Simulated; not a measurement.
**NiAs2O6: a trial structure relaxed**

Aim: relax NiAs2O6 from this start, structure listed in a database for this formula (P-31m, No. 162), and see where it ends.

Program: an electronic-structure code. Level of theory: DFT PBEsol, scalar-relativistic, plane waves, PAW. These are calculated values, not measurements.

## 1. The structure to begin with

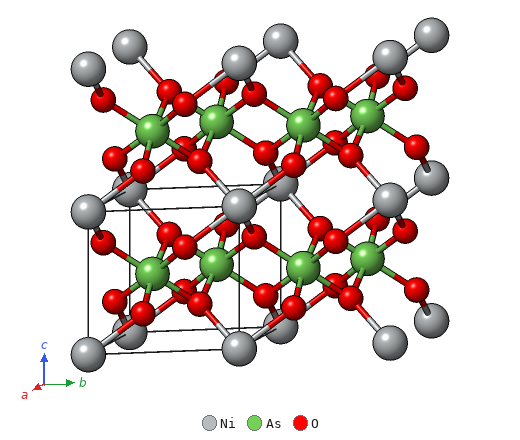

The starting structure, seen slightly off an axis (nickel light grey, arsenic green, oxygen red). 1×2×2 cells are drawn. Atoms on the faces are drawn again on the opposite ones.

Coordinates:

```xyz
9
Lattice="4.7761 0.0000 0.0000 -2.3881 4.1362 0.0000 0.0000 0.0000 4.4201" Properties=species:S:1:pos:R:3 pbc="T T T"
Ni    0.0000    0.0000    0.0000
As    0.0000    2.7575    2.2101
As    2.3881    1.3787    2.2101
O     0.8626    1.4941    3.2177
O     3.0509    0.0000    3.2177
O    -1.5254    2.6421    3.2177
O     1.7253    0.0000    1.2024
O    -0.8626    1.4941    1.2024
O     1.5254    2.6421    1.2024
```

## 2. Probe: one point at the start

Input file input.yaml:

```yaml
crystal:
  lattice:
    - [4.7761260733, 0.0, 0.0]
    - [-2.3880630366, 4.1362465111, 0.0]
    - [0.0, 0.0, 4.42010369]
  atoms:
    - { symbol: Ni, position: [0.0, 0.0, 0.0], spin: 2.0 }
    - { symbol: As, position: [0.33333333, 0.66666667, 0.5] }
    - { symbol: As, position: [0.66666667, 0.33333333, 0.5] }
    - { symbol: O, position: [0.36122723, 0.36122723, 0.72796343] }
    - { symbol: O, position: [0.63877277, 0.0, 0.72796343] }
    - { symbol: O, position: [0.0, 0.63877277, 0.72796343] }
    - { symbol: O, position: [0.36122723, 0.0, 0.27203657] }
    - { symbol: O, position: [0.0, 0.36122723, 0.27203657] }
    - { symbol: O, position: [0.63877277, 0.63877277, 0.27203657] }
basis:
  ecutwfc: 420
kpoints:
  mp_grid: { grid: [6, 6, 4] }
hamiltonian:
  xc: pbesol
scf:
  occupations: { method: gaussian, width: 0.1 }
  lower_state_search: "off"
output:
  forces: true
  stress: true
  eigenvalues: true
  populations: true
magnetization:
  spin_polarized: true
```

The run is started by

```bash
> dft run input.yaml --threads 1 --pin off --max-ram 2560MiB --backend cpu --events-out ev --progress --plain --runs-dir out
```

Standard output:

```text
[... 48 lines left out ...]
SCF 1 converged in 12 iterations: F = -18790.962296 eV  dr2 = 5.77e-8
SCF converged after 12 iterations
Magnetization: 2.0000 μB (43.0000 up, 41.0000 down)
Absolute magnetization: 2.0563 μB (∫|ρ↑−ρ↓|, with the PAW one-centre terms)
Spin contamination: 0.0035 ħ² per cell (⟨S²⟩ above its minimum at these occupations)
Per-site moments (μB) at R_I (Å): [(1.609234818859314, 0.8674653387544934), (0.0032575440707772597, 0.7556240382271908), (0.0032575440707774887, 0.7556240382271909), (0.05385251349964418, 0.7556240382271908), (0.05385251349964426, 0.7556240382271909), (0.05385251349964434, 0.7556240382271909), (0.05385251349964417, 0.755624038227191), (0.05385251349964431, 0.7556240382271909), (0.05385251349964415, 0.755624038227191)]
Free energy (F): -18790.962296 eV
Harris-Foulkes:  -18790.962296 eV  (|F-HF|=3.93e-8)
Internal energy: -18790.962296 eV  (E = F + TS)
E sigma→0 (E₀):  -18790.962296 eV
Fermi energy:    11.067996 eV
--- Per-component energies (eV) ---
  E_band       = -857.199386
  E_kinetic    = 1538.268122
  E_local      = -9418.870001  (includes V_loc(G=0)·N_el)
  E_nonlocal   = -386.711323
  E_hartree    = 4270.185325
  E_xc         = -673.453761
  E_vxc        = -822.601425  (∫ρ·V_xc dr)
  E_paw        = -6115.516633  (= ΣΔE_a)
  E_vpaw       = -307.673614  (= ΣTr[D̂ρ^β])
  E_aug_tail   = 0.015302  (compensation charges beyond the density's cutoff)
  E_ewald      = -8007.221201
  E_core_change = 2.341874  (= ΣΔE_core)
  E_smearing   = -0.000000  (= −TS)
  E_closure    = -0.000000  (closes the sum)
  Σ components = -18790.962296   (vs F -18790.962296, Δ=0.00e0)
--- Forces (eV/Å), atoms counted from 1 ---
  atom   1  Ni     0.00000000    -0.00000000     0.00000000
  atom   2  As    -0.00000000    -0.00000000     0.00000000
  atom   3  As     0.00000000     0.00000000     0.00000000
  atom   4  O     -0.09845586    -0.17053056     0.32464359
  atom   5  O      0.19691172    -0.00000000     0.32464359
  atom   6  O     -0.09845586     0.17053056     0.32464359
  atom   7  O     -0.19691172     0.00000000    -0.32464359
  atom   8  O      0.09845586    -0.17053056    -0.32464359
  atom   9  O      0.09845586     0.17053056    -0.32464359
  max |Σ_I F_I| component: 5.55e-17 eV/Å
--- Stress (GPa, compression-positive) ---
        1.771917      -0.000000      -0.000000
        0.000000       1.771917      -0.000000
       -0.000000      -0.000000       1.287092
  P = ⅓ Tr σ = 1.6103 GPa (16.103 kbar)
--- Band table (eV; the first three rows and the last of 48) ---
  k-point 0 ↑: bands = ["-93.2019", "-53.7452", "-53.7025", "-53.7025", "-26.5903", "-26.5903", "-26.5743", "-26.5743", "-26.5198", "-26.5046", "-26.5046", "-26.4950", "-26.4950", "-26.4794", "-12.1030", "-8.5911", "-8.5911", "-8.3611", "-7.3162", "-7.3162", "-2.3323", "1.0393", "3.1210", "3.1210", "3.2099", "4.3468", "4.3468", "5.8255", "6.5611", "6.5611", "6.6874", "7.1771", "7.1771", "7.8785", "7.8785", "8.6609", "8.6609", "9.2514", "9.2614", "9.3875", "9.3875", "9.5067", "9.5067", "12.2995", "14.5123", "16.7898", "18.8856", "19.9397", "19.9397", "20.7399", "20.7399", "21.8620"]
  k-point 1 ↑: bands = ["-93.2019", "-53.7452", "-53.7025", "-53.7025", "-26.5904", "-26.5904", "-26.5744", "-26.5744", "-26.5196", "-26.5046", "-26.5046", "-26.4950", "-26.4950", "-26.4793", "-12.0051", "-8.6015", "-8.5430", "-8.5430", "-7.3583", "-7.3583", "-2.2666", "1.6331", "2.9955", "3.0200", "3.0200", "4.1065", "4.1065", "6.0897", "6.1727", "6.3329", "6.3329", "7.3637", "7.3637", "8.2682", "8.2682", "8.2701", "8.7636", "8.7636", "9.3317", "9.3317", "9.3718", "9.8552", "9.8552", "13.1357", "14.9440", "16.5474", "19.2907", "19.5801", "19.5801", "20.1709", "20.1709", "21.3986"]
  k-point 2 ↑: bands = ["-93.2019", "-53.7452", "-53.7025", "-53.7025", "-26.5905", "-26.5905", "-26.5744", "-26.5744", "-26.5195", "-26.5047", "-26.5047", "-26.4950", "-26.4950", "-26.4792", "-11.8961", "-8.8445", "-8.4907", "-8.4907", "-7.4047", "-7.4047", "-2.1974", "2.4108", "2.7853", "2.9409", "2.9409", "3.8780", "3.8780", "5.3314", "6.1445", "6.1445", "7.0100", "7.0561", "7.6244", "7.6244", "8.4275", "8.4275", "9.0108", "9.0108", "9.2164", "9.2164", "9.3693", "10.2305", "10.2305", "13.8682", "15.3807", "16.2426", "19.3583", "19.3583", "19.5013", "19.5013", "20.0664", "20.4928"]
  k-point 23 ↓: bands = ["-91.1454", "-51.7108", "-51.7108", "-51.7057", "-26.6236", "-26.5790", "-26.5790", "-26.5310", "-26.5261", "-26.5136", "-26.5136", "-26.4819", "-26.4819", "-26.4717", "-10.5522", "-10.5522", "-9.0133", "-7.7878", "-7.7878", "-7.0521", "0.4722", "0.4722", "2.9203", "2.9379", "2.9379", "5.1005", "5.1566", "5.1566", "5.8572", "7.0919", "7.0919", "7.5516", "7.7510", "8.1285", "8.1285", "8.4894", "9.0722", "9.0722", "10.1283", "10.1283", "10.3199", "11.6727", "11.6727", "14.7640", "14.7640", "17.0998", "17.5490", "17.5490", "20.6958", "20.7293", "20.7293", "20.7438"]
--- Löwdin populations: 9 sites ---
  site symbol       q [e]    m [muB]
     0     Ni     16.8176     1.5815
     1     As     13.1513    -0.0006
     2     As     13.1513    -0.0006
     3      O      6.7222     0.0696
     4      O      6.7222     0.0696
     5      O      6.7222     0.0696
     6      O      6.7222     0.0696
     7      O      6.7222     0.0696
     8      O      6.7222     0.0696
  spilling = 0.006510 (of n_electrons = 84.000000)
```

Wall time 23 s (1 thread of Arm Neoverse V1, shared host); peak memory 0.46 GiB.

By site:

```csv
atom,moment in the atom's sphere (μB),Löwdin electrons
Ni1,1.61,16.82
As2,0.00,13.15
As3,0.00,13.15
O4,0.05,6.72
O5,0.05,6.72
O6,0.05,6.72
O7,0.05,6.72
O8,0.05,6.72
O9,0.05,6.72
```

The Löwdin counts miss 0.55 of the 84 electrons, which the atomic orbitals do not span, so they are no charges.

The probe gives pressure 1.6 GPa, largest force 0.38 eV/Å, gap on this mesh 1.05 eV. By this gap the next run takes a mesh of 6×6×6 and a smearing of 0.02 eV.

[end of part 1 of 2]
